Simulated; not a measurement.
# KI (Fm-3m): thermal expansion from first principles, part 3 of 4

How much does KI expand with temperature?

Experimental results on record:
- volume expansion coefficient 113.7 1e-6/K near room temperature (given in “Descriptors for thermal expansion in solids”, 2017, arXiv:1701.03966)

DFT r2SCAN, scalar-relativistic, plane waves, PAW (the session's first sound run).

So far, principal linear expansion coefficients at 298 K (× 1e-6/K): step 5 (the quasi-harmonic study, cutoff 580 eV, functional r2SCAN) 49.7.

## Step 7: Relaxing at another setting

The functional, the potentials or the cutoff change, so the crystal is relaxed again at the new setting.

This step: DFT LDA, spin-orbit coupling, plane waves, PAW.

Contents of input.yaml:

```yaml
crystal:
  lattice:
    - [0.0, 3.5459628246, 3.5459628246]
    - [3.5459628246, 0.0, 3.5459628246]
    - [3.5459628246, 3.5459628246, 0.0]
  atoms:
    - { symbol: K, position: [0.0, 0.0, 0.0] }
    - { symbol: I, position: [0.5, 0.5, 0.5] }
kpoints:
  mp_grid: { grid: [8, 8, 8] }
hamiltonian:
  xc: lda
  pseudopotentials: { kind: paw_fr }
scf:
  occupations: { method: fixed }
  lower_state_search: "off"
output:
  forces: true
  stress: true
  eigenvalues: true
magnetization:
  noncollinear: true
  spin_orbit: true
relax:
  adjacent_minimum: "off"
  f_tol: 0.001
  max_steps: 60
  cell: { stress_tol: 0.01 }
```

Launch:

```
$ dft run input.yaml --threads 4 --pin off --max-ram 16384MiB --backend cpu --events-out ev --progress --plain --runs-dir out
```

Numbers of over 12 decimals in the logs are rounded to 6 here.

What it wrote:

```text
[...]
non-collinear run that drives no moment, with spin-orbit: no starting moment large enough to seed its density (crystal.atoms[].spin), no starting occupations that ask for one, no magnetisation constraint and no magnetic field, so the semilocal B_xc is pinned to zero
Crystal: 2 atoms, lattice volume = 89.173 Å³
Basis set: ecut = 420 eV, 1807 PW (Γ)
Bands: 34, of which v1, the nominal top of the filled ones, is band 26 counted from 1 (25 counted from 0)
Symmetry: 48 space group operations + 48 with time reversal
[...]
k-points: 29 of 512
Projection manifold: j_resolved (fully-relativistic pseudo-atomic orbitals)
[...]
SCF iter   1: F=—  HF=-8859.211810 eV  |F-HF|=—  |Δ(HF+E_count)|=         —  Δρ=3.99e-2  dr2=2.77e0  dr2_m=0.00e0 (ungated)  ethr=3.10e-3  |M|=0.00e0 ∫|m|=0.00e0 μB  |m|>n=0.0e0 m-floor=0.0e0 τ_xc=0.0e0  β_m=0.30  ⟨swp⟩=10.0  Hψ=2428  notcnv=0  defer=128
[...]
SCF iter   7: F=-8857.980174 eV  HF=-8857.980174 eV  |F-HF|=5.01e-9  |Δ(HF+E_count)|=   1.47e-7  Δρ=2.99e-6  dr2=4.98e-9  dr2_m=0.00e0 (ungated)  ethr=3.85e-10  |M|=0.00e0 ∫|m|=0.00e0 μB  |m|>n=0.0e0 m-floor=0.0e0 τ_xc=0.0e0  ⟨swp⟩=19.4  Hψ=3923  notcnv=0
SCF 1 converged in 7 iterations: F = -8857.980174 eV  dr2 = 4.98e-9
[...]
relax step   1: F+E_penalty+E_count = -8857.98017399 eV  Δ(F+E_penalty+E_count) = +0.000e0 eV  max|allowed force component| = 5.351e-29 eV/Å  Δτ_max = 0.0000 Å  P = -1.394 GPa  Ω = 89.173 Å³  (7 SCF iters, dr2 threshold 1.00e-7 eV, accepted)
Crystal: 2 atoms, lattice volume = 85.157 Å³
Basis set: ecut = 420 eV, 1687 PW (Γ)
Projection manifold: j_resolved (fully-relativistic pseudo-atomic orbitals)
[...]
SCF iter   6: F=-8858.010221 eV  HF=-8858.010221 eV  |F-HF|=1.10e-7  |Δ(HF+E_count)|=   2.40e-7  Δρ=1.08e-5  dr2=1.14e-7  dr2_m=0.00e0 (ungated)  ethr=7.69e-10  |M|=0.00e0 ∫|m|=0.00e0 μB  |m|>n=0.0e0 m-floor=0.0e0 τ_xc=0.0e0  ⟨swp⟩=13.4  Hψ=3044  notcnv=0
SCF 2 converged in 6 iterations: F = -8858.010221 eV  dr2 = 1.14e-7
relax step   2: F+E_penalty+E_count = -8858.01022056 eV  Δ(F+E_penalty+E_count) = -3.005e-2 eV  max|allowed force component| = 1.079e-28 eV/Å  Δτ_max = 0.0000 Å  P = -0.949 GPa  Ω = 85.157 Å³  energy of the carried Pulay correction = +3.911e-4 eV  (6 SCF iters, dr2 threshold 2.00e-7 eV, accepted)
Crystal: 2 atoms, lattice volume = 77.691 Å³
Basis set: ecut = 420 eV, 1471 PW (Γ)
Projection manifold: j_resolved (fully-relativistic pseudo-atomic orbitals)
[...]
SCF iter   6: F=-8858.027818 eV  HF=-8858.027818 eV  |F-HF|=1.19e-7  |Δ(HF+E_count)|=   1.95e-7  Δρ=1.12e-5  dr2=1.25e-7  dr2_m=0.00e0 (ungated)  ethr=7.69e-10  |M|=0.00e0 ∫|m|=0.00e0 μB  |m|>n=0.0e0 m-floor=0.0e0 τ_xc=0.0e0  ⟨swp⟩=13.2  Hψ=3093  notcnv=0
SCF 3 converged in 6 iterations: F = -8858.027818 eV  dr2 = 1.25e-7
relax step   3: F+E_penalty+E_count = -8858.02781837 eV  Δ(F+E_penalty+E_count) = -1.760e-2 eV  max|allowed force component| = 5.680e-29 eV/Å  Δτ_max = 0.0000 Å  P = +0.349 GPa  Ω = 77.691 Å³  energy of the carried Pulay correction = +1.168e-3 eV  (6 SCF iters, dr2 threshold 2.00e-7 eV, accepted)
[...]
relax step   4: F+E_penalty+E_count = -8858.02932150 eV  Δ(F+E_penalty+E_count) = -1.503e-3 eV  max|allowed force component| = 2.056e-29 eV/Å  Δτ_max = 0.0000 Å  P = -0.049 GPa  Ω = 79.566 Å³  energy of the carried Pulay correction = +9.667e-4 eV  (5 SCF iters, dr2 threshold 2.00e-7 eV, accepted)
[...]
relax step   5: F+E_penalty+E_count = -8858.02938279 eV  Δ(F+E_penalty+E_count) = -6.129e-5 eV  max|allowed force component| = 1.841e-29 eV/Å  Δτ_max = 0.0000 Å  P = -0.003 GPa  Ω = 79.338 Å³  energy of the carried Pulay correction = +9.910e-4 eV  (4 SCF iters, dr2 threshold 5.98e-9 eV, accepted)
Projection manifold: j_resolved (fully-relativistic pseudo-atomic orbitals)
[...]
SCF iter   6: F=-8858.028450 eV  HF=-8858.028450 eV  |F-HF|=3.64e-12  |Δ(HF+E_count)|=  3.64e-12  Δρ=3.47e-8  dr2=3.98e-13  dr2_m=0.00e0 (ungated)  ethr=1.00e-12  |M|=0.00e0 ∫|m|=0.00e0 μB  |m|>n=0.0e0 m-floor=0.0e0 τ_xc=0.0e0  ⟨swp⟩=19.0  Hψ=3934  notcnv=0
SCF 6 converged in 6 iterations: F = -8858.028450 eV  dr2 = 3.98e-13
relax step   6: F+E_penalty+E_count = -8858.02844964 eV  Δ(F+E_penalty+E_count) = +9.331e-4 eV  max|allowed force component| = 3.341e-29 eV/Å  Δτ_max = 0.0000 Å  P = -0.007 GPa  Ω = 79.338 Å³  stress off target by 7.20e-3 GPa  SCF on the basis re-selected at this cell (its energy is not comparable with the rows above)  (6 SCF iters)
basis re-selected at this cell: Δ(F+E_penalty+E_count) = +9.331e-4 eV, ΔP = -0.004 GPa vs the last step (what re-selecting the basis moved, of the pressure what is left beyond the Pulay correction that the steps carried, after the strain that the cell walked since its last selection, with what the two solves' SCF thresholds leave and, on support functions, any second-order correction that the steps lacked; it is no m [...]
SCF converged after 6 iterations
Magnetization: |M| = 0.0000 μB,  M = (+0.0000, +0.0000, +0.0000) μB
Absolute magnetization: 0.0000 μB (∫|m|)
  site 0: m = (+0.0000, +0.0000, +0.0000) μB, |m| = 0.0000 μB  (R = 1.41 Å)
  site 1: m = (+0.0000, +0.0000, +0.0000) μB, |m| = 0.0000 μB  (R = 1.41 Å)
Free energy (F): -8858.028450 eV
[...]
Internal energy: -8858.028450 eV  (E = F + TS)
E sigma→0 (E₀):  -8858.028450 eV
Fermi energy:    3.225680 eV
[...]
--- Stress (GPa, compression-positive) ---
       -0.007201      -0.000000      -0.000000
       -0.000000      -0.007201      -0.000000
       -0.000000      -0.000000      -0.007201
  P = ⅓ Tr σ = -0.0072 GPa (-0.072 kbar)
--- Band table (eV; the first three rows and the last of 29) ---
  k-point 0: bands = [... 22 lower, 3.2257, 3.2257, 3.2257, 3.2257, 6.7539, 6.7539, 9.1184, 9.1184, ... 4 higher]
  k-point 1: bands = [... 22 lower, 2.9626, 2.9626, 3.1444, 3.1444, 7.1981, 7.1981, 9.0567, 9.0567, ... 4 higher]
  k-point 2: bands = [... 22 lower, 2.5576, 2.5576, 2.9628, 2.9628, 7.8968, 7.8968, 9.3430, 9.3430, ... 4 higher]
  k-point 28: bands = [... 22 lower, 2.2491, 2.2491, 2.3515, 2.3515, 9.0975, 9.0975, 9.2165, 9.2165, ... 4 higher]
--- Relaxed structure (5 steps of the walk, 5 accepted, 1 SCFs on fresh bases) ---
[...]
cell:  # Å, volume = 79.3383 Å³
    - [0, 3.410497, 3.410497]
    - [3.410497, 0, 3.410497]
    - [3.410497, 3.410497, 0]
  atoms:
    - { symbol: K, position: [0, 0, 0] }
    - { symbol: I, position: [0.5, 0.5, 0.5] }
```

Run time: 24 s. Hardware: 4 threads of Arm Neoverse V1, shared host; peak memory 0.64 GiB.

The steps of the relaxation:

| step | energy less that of the first step (eV) | largest force component (eV/Å) | pressure (GPa) | volume (Å³) |
| --- | --- | --- | --- | --- |
| 1 | 0.0000 | 0.0000 | -1.39 | 89.17 |
| 2 | -0.0300 | 0.0000 | -0.95 | 85.16 |
| 3 | -0.0476 | 0.0000 | 0.35 | 77.69 |
| 4 | -0.0491 | 0.0000 | -0.05 | 79.57 |
| 5 | -0.0492 | 0.0000 | 0.00 | 79.34 |
| 6* | -0.0483 | 0.0000 | -0.01 | 79.34 |

Relaxation steps marked * repeat the geometry before them on a plane-wave basis chosen anew for their cell, so energy and pressure can jump there.

Forces are held to the 48 operations that the run works with; a distortion that breaks them can't arise in this run.

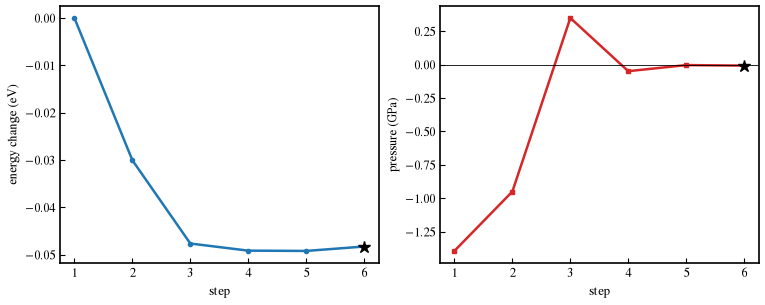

Energy and pressure along the relaxation. Stars mark steps on a basis chosen anew.

| conventional cell, symmetrised | before | after | change |
| --- | --- | --- | --- |
| a (Å) | 7.092 | 6.821 | -3.8 % |
| b (Å) | 7.092 | 6.821 | -3.8 % |
| c (Å) | 7.092 | 6.821 | -3.8 % |
| volume (Å³/atom) | 44.59 | 39.67 | -11.0 % |

Final coordinates:

```
K I
1.0
     0.00000    3.41050    3.41050
     3.41050    0.00000    3.41050
     3.41050    3.41050    0.00000
K I
1 1
Direct
  0.00000 0.00000 0.00000
  0.50000 0.50000 0.50000
```

Numbers from this step:

| Item | Value |
| --- | --- |
| pressure | -0.007201 GPa |
| gap on the k-mesh | 3.528 eV |
| volume per atom | 39.67 Å³/atom |

The residual pressure is -0.0072 GPa, small enough for phonons.

(Part 3 of 4 ends here.)

[Logs are printed without paths, hosts, clocks, repeated set-up lines and the standing remarks that a program may print on its own settings, such as how far it seeks lower states.]

[Hosts, paths, dates, database ids (printed as entryN), source tags and the programs' standing remarks are cut or masked in the printed files.]

[A step with changed settings may run another functional than the one named; its input shows which.]
